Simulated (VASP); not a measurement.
Dielectric calculation of B$_{2}$O$_{3}$ (part 1 of 2)

The run: dielectric calculation of B$_{2}$O$_{3}$ (Cmc2₁, 10 atoms in the cell). Method and program: Kohn-Sham DFT of a periodic cell, PBEsol, VASP PAW PBE potentials, recommended, no spin polarisation (VASP 6.6.1).

The structure derives from a Materials Project entry. It belongs to a series of runs on one base structure; here: grid = ENCUT=600 k=7x7x6 EDIFF=1e-08 PREC=Accurate LREAL=False SIGMA=0.01.

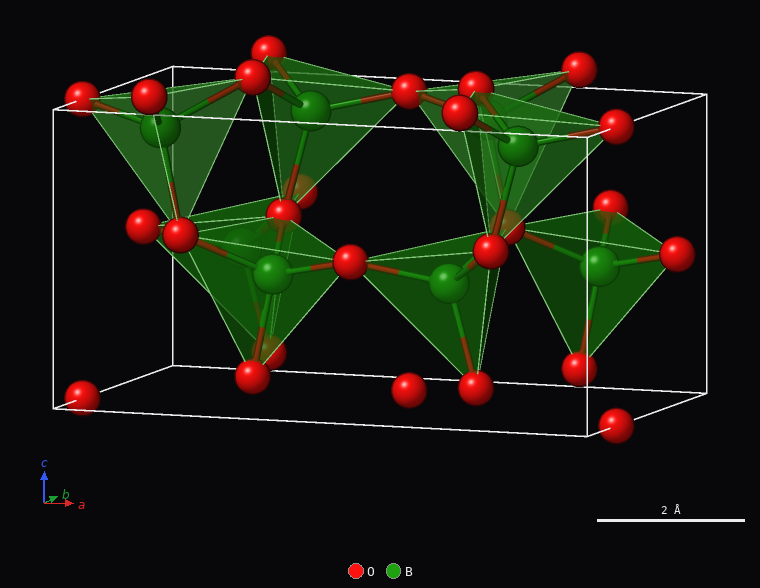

The structure as given in the input (polyhedral view of the cell 2 times as large as that of the calculation, set on its symmetry axes, seen slightly off an axis; polyhedra are completed across the faces of the cell). An atom can appear more than once, as a periodic image.

INCAR
```
PREC = Accurate
ENCUT = 600
EDIFF = 1E-8
ISMEAR = 0
SIGMA = 0.01
LREAL = False
LASPH = True
NELM = 100
ALGO = Normal
ISIF = 2
LWAVE = False
LCHARG = False
GGA = PS
LEPSILON = True
```

KPOINTS
```
Automatic mesh
0
Gamma
  7 7 6
```

POSCAR
```
B2O3
1.0
    3.9086529575     -2.3092248122      0.0000000000
    3.9086529575      2.3092248122      0.0000000000
    0.0000000000      0.0000000000      4.1334285000
O B
6 4
Direct
    0.3394769800      0.0788778100      0.4184136500
    0.6605230200      0.9211221900      0.9184136500
    0.0788778100      0.3394769800      0.9184136500
    0.9211221900      0.6605230200      0.4184136500
    0.2451189300      0.7548810700      0.0001856300
    0.7548810700      0.2451189300      0.5001856300
    0.6755512700      0.9944400700      0.5677945300
    0.3244487300      0.0055599300      0.0677945300
    0.9944400700      0.6755512700      0.0677945300
    0.0055599300      0.3244487300      0.5677945300
```

Launch command:
```bash
cat potpaw_PBE.64/O/POTCAR potpaw_PBE.64/B/POTCAR > POTCAR
mpirun -np 1 vasp_std > vasp.out
```

OSZICAR
```
N       E                     dE             d eps       ncg     rms          rms(c)
DAV:   1     0.298549741543E+03    0.29855E+03   -0.29896E+04  3840   0.176E+03
DAV:   2    -0.742704583742E+02   -0.37282E+03   -0.36195E+03  4948   0.378E+02
DAV:   3    -0.889172695634E+02   -0.14647E+02   -0.14594E+02  4608   0.795E+01
DAV:   4    -0.890819981521E+02   -0.16473E+00   -0.16442E+00  4656   0.905E+00
DAV:   5    -0.890846215135E+02   -0.26234E-02   -0.26227E-02  4488   0.113E+00    0.155E+01
DAV:   6    -0.840923107487E+02    0.49923E+01   -0.18956E+01  4590   0.268E+01    0.596E+00
DAV:   7    -0.839752753118E+02    0.11704E+00   -0.82249E-01  4616   0.565E+00    0.351E+00
DAV:   8    -0.839372998515E+02    0.37975E-01   -0.19177E-01  4608   0.316E+00    0.606E-01
DAV:   9    -0.839312388342E+02    0.60610E-02   -0.20111E-02  4596   0.120E+00    0.251E-01
DAV:  10    -0.839313542998E+02   -0.11547E-03   -0.13882E-02  4608   0.809E-01    0.116E-01
[... 88 further cycles ...]
RMM:   3    -0.424842530373E+00    0.81680E-02   -0.16137E-02  6755   0.666E-01    0.654E-01
RMM:   4    -0.437699713143E+00   -0.12857E-01   -0.61634E-03  6821   0.473E-01    0.175E-01
RMM:   5    -0.446224090283E+00   -0.85244E-02   -0.54388E-04  6879   0.142E-01    0.398E-02
RMM:   6    -0.447493101102E+00   -0.12690E-02   -0.73658E-05  6483   0.524E-02    0.550E-03
RMM:   7    -0.447549061196E+00   -0.55960E-04   -0.26587E-06  6847   0.900E-03    0.331E-03
RMM:   8    -0.447642259942E+00   -0.93199E-04   -0.10311E-06  6812   0.525E-03    0.796E-04
RMM:   9    -0.447653458417E+00   -0.11198E-04   -0.33148E-07  6869   0.151E-03    0.193E-04
RMM:  10    -0.447652668296E+00    0.79012E-06   -0.21177E-07  6682   0.553E-04    0.677E-05
RMM:  11    -0.447652669760E+00   -0.14636E-08   -0.19679E-07  5970   0.344E-04    0.269E-05
RMM:  12    -0.447652738840E+00   -0.69080E-07   -0.22539E-07  4632   0.297E-04    0.469E-06
```

Parts of OUTCAR
```
PREC = Accurate
   ENCUT = 600
   EDIFF = 1E-8
   ISMEAR = 0
   LREAL = False
   LASPH = True
   NELM = 100
   ISIF = 2
   GGA = PS
   LEPSILON = True

 Found     64 irreducible k-points:

 Following reciprocal coordinates:
            Coordinates               Weight
  0.000000  0.000000  0.000000      1.000000
  0.142857  0.000000  0.000000      4.000000
  0.285714  0.000000  0.000000      4.000000
  0.428571 -0.000000  0.000000      4.000000
  0.142857  0.142857  0.000000      2.000000
  0.285714  0.142857  0.000000      4.000000
   k-points           NKPTS =     64   k-points in BZ     NKDIM =     64   number of bands    NBANDS=     30
   number of dos      NEDOS =    301   number of ions     NIONS =     10
   total plane-waves  NPLWV =  46656
   dimension x,y,z NGX =    36 NGY =   36 NGZ =   36
   dimension x,y,z NGXF=    72 NGYF=   72 NGZF=   72
   ions per type =               6   4
   NGX,Y,Z   is equivalent  to a cutoff of  13.18, 13.18, 14.48 a.u.
   NGXF,Y,Z  is equivalent  to a cutoff of  26.37, 26.37, 28.96 a.u.
 SYSTEM =  unknown system
   PREC   = accura    normal or accurate (medium, high low for compatibility)
   ISTART =      0    job   : 0-new  1-cont  2-samecut
   ICHARG =      2    charge: 1-file 2-atom 10-const
   ISPIN  =      1    spin polarized calculation?
   LNONCOLLINEAR =      F non collinear calculations
   LSORBIT =      F    spin-orbit coupling
   LASPH  =      T    aspherical Exc in radial PAW
   ENCUT  =  600.0 eV  44.10 Ry    6.64 a.u.   9.07  9.07  8.26*2*pi/ulx,y,z
   NELM   =    100;   NELMIN=  2; NELMDL= -5     # of ELM steps
   EDIFF  = 0.1E-07   stopping-criterion for ELM
   LREAL  =      F    real-space projection
   EDIFFG = 0.1E-06   stopping-criterion for IOM
   NSW    =      0    number of steps for IOM
   IBRION =     -1    ionic relax: 0-MD 1-quasi-New 2-CG
   NFREE  =      0    steps in history (QN), initial steepest desc. (CG)
   ISIF   =      2    stress and relaxation
   ISYM   =      2    0-nonsym 1-usesym 2-fastsym
   POTIM  = 0.5000    time-step for ionic-motion
   TEBEG  =    0.0;   TEEND  =   0.0 temperature during run
   PSTRESS=    0.0 pullay stress
   NELECT =      48.0000    total number of electrons
   NUPDOWN=      -1.0000    fix difference up-down
   EMIN   =  10.00;   EMAX   =-10.00  energy-range for DOS
   EFERMI =   0.00;   METHOD = LEGACY
   ISMEAR =     0;   SIGMA  =   0.01  broadening in eV -4-tet -1-fermi 0-gaus
   EFERMI_NEDOS =   21; number of points for ismear=-14 and -15
   IALGO  =     38    algorithm
   IMIX   =      4    mixing-type and parameters
     AMIX     =   0.40;   BMIX     =  1.00
     AMIX_MAG =   1.60;   BMIX_MAG =  1.00
  volume/ion in A,a.u.               =       7.46        50.35
  Fermi-wavevector in a.u.,A,eV,Ry     =   1.413223  2.670604 27.173541  1.997199
  Thomas-Fermi vector in A             =   2.534891
   LORBIT       =      0    0 simple, 1 ext, 2 COOP (PROOUT), +10 PAW based schemes
   GGA     = PS    functional components
   LHFCALC =     F    Hartree Fock is set to
   AEXX    =    0.0000 exact exchange contribution
   IVDW    =     0    specifies the selected vdW correction
   LEPSILON=     T    determine dielectric tensor
   LRPA    =     F    only Hartree local field effects (RPA)
 non-spin polarized calculation
 Gauss-broadening in eV      SIGMA  =   0.01
  energy-cutoff  :      600.00
  volume of cell :       74.62
 maximum number of plane-waves:      2520
   NGX = 19   NGY = 19   NGZ = 17

--------------------------------------- Ionic step        1  -------------------------------------------

 number of electron      47.9999998 magnetization

 E-fermi :   2.8311     XC(G=0): -11.3841     alpha+bet :-11.9714

 val. band max:        2.7675518632   @ k =  -0.1429   0.1429   0.3333
 cond. band min:      11.2110374874   @ k =   0.0000   0.0000   0.0000
 fundamental gap:      8.4434856242
 Fermi energy:         2.8310586513

 k-point     1 :       0.0000    0.0000    0.0000
  band No.  band energies     occupation
      1     -19.3103      2.00000
      2     -16.3282      2.00000
      3     -16.2021      2.00000
      4     -15.9759      2.00000
      5     -15.1112      2.00000
      6     -14.9956      2.00000
      7      -7.2387      2.00000
      8      -6.8638      2.00000
      9      -6.6678      2.00000
     10      -5.1799      2.00000
     11      -4.6406      2.00000
     12      -4.0541      2.00000
     13      -3.0280      2.00000
     14      -2.9214      2.00000
     15      -2.0834      2.00000
     16      -1.3299      2.00000
     17       0.8891      2.00000
     18       0.9237      2.00000
     19       1.2322      2.00000
     20       1.3110      2.00000
     21       1.3272      2.00000
     22       2.1064      2.00000
     23       2.4410      2.00000
     24       2.4618      2.00000
     25      11.2110      0.00000
     26      11.7868      0.00000
     27      12.3079      0.00000
     28      13.0802      0.00000
     29      13.3536      0.00000
     30      14.5943      0.00000

 k-point     2 :       0.1429    0.0000    0.0000
  band No.  band energies     occupation
      1     -19.2163      2.00000
      2     -16.6312      2.00000
      3     -16.2666      2.00000
      4     -15.7405      2.00000
      5     -15.1418      2.00000
      6     -15.0163      2.00000
      7      -7.1964      2.00000
      8      -6.9428      2.00000
      9      -6.2471      2.00000
     10      -5.1357      2.00000
     11      -4.6207      2.00000
     12      -4.3124      2.00000
     13      -3.0412      2.00000
     14      -2.5744      2.00000
     15      -2.1340      2.00000
     16      -1.4232      2.00000
     17       0.6622      2.00000
     18       1.0194      2.00000
     19       1.0742      2.00000
     20       1.2053      2.00000
     21       1.2667      2.00000
     22       2.1232      2.00000
     23       2.2792      2.00000
     24       2.4993      2.00000
     25      11.4651      0.00000
     26      11.8845      0.00000
     27      12.2402      0.00000
     28      13.1745      0.00000
     29      13.5174      0.00000
     30      14.5675      0.00000

 k-point     3 :       0.2857    0.0000    0.0000
  band No.  band energies     occupation
      1     -18.9416      2.00000
      2     -17.2576      2.00000
      3     -16.0988      2.00000
      4     -15.6129      2.00000
      5     -15.2097      2.00000
      6     -15.0943      2.00000
      7      -7.0099      2.00000
      8      -6.7466      2.00000
      9      -5.7561      2.00000
     10      -5.2949      2.00000
     11      -4.5989      2.00000
     12      -4.2885      2.00000
     13      -2.9818      2.00000
     14      -2.3302      2.00000
     15      -2.0699      2.00000
     16      -1.6371      2.00000
     17       0.3667      2.00000
     18       0.5778      2.00000
     19       0.7451      2.00000
     20       1.0859      2.00000
     21       1.2968      2.00000
     22       2.0799      2.00000
     23       2.1697      2.00000
     24       2.5308      2.00000
     25      11.9170      0.00000
     26      12.1266      0.00000
     27      12.2835      0.00000
     28      13.2596      0.00000
     29      13.8227      0.00000
     30      14.6323      0.00000

 k-point     4 :       0.4286   -0.0000    0.0000
  band No.  band energies     occupation
      1     -18.5205      2.00000
      2     -17.8791      2.00000
      3     -15.8704      2.00000
      4     -15.6534      2.00000
      5     -15.2842      2.00000
      6     -15.1707      2.00000
      7      -6.6708      2.00000
      8      -6.4559      2.00000
      9      -5.9128      2.00000
     10      -5.4711      2.00000
     11      -4.4264      2.00000
     12      -3.8109      2.00000
     13      -2.8949      2.00000
     14      -2.7523      2.00000
     15      -1.8602      2.00000
     16      -1.6122      2.00000
     17       0.0190      2.00000
     18       0.1296      2.00000
     19       0.4824      2.00000
     20       1.0448      2.00000
     21       1.3235      2.00000
     22       1.9695      2.00000
     23       2.2654      2.00000
     24       2.5207      2.00000
     25      12.2725      0.00000
     26      12.2886      0.00000
     27      12.3550      0.00000
     28      13.1978      0.00000
     29      14.3206      0.00000
     30      14.8321      0.00000
```

The VASP run behind this (10 atoms in its input) needed 11 min of wall time on one MPI rank of Intel Xeon 6975P-C (Granite Rapids). The host was shared, so the time is rough.
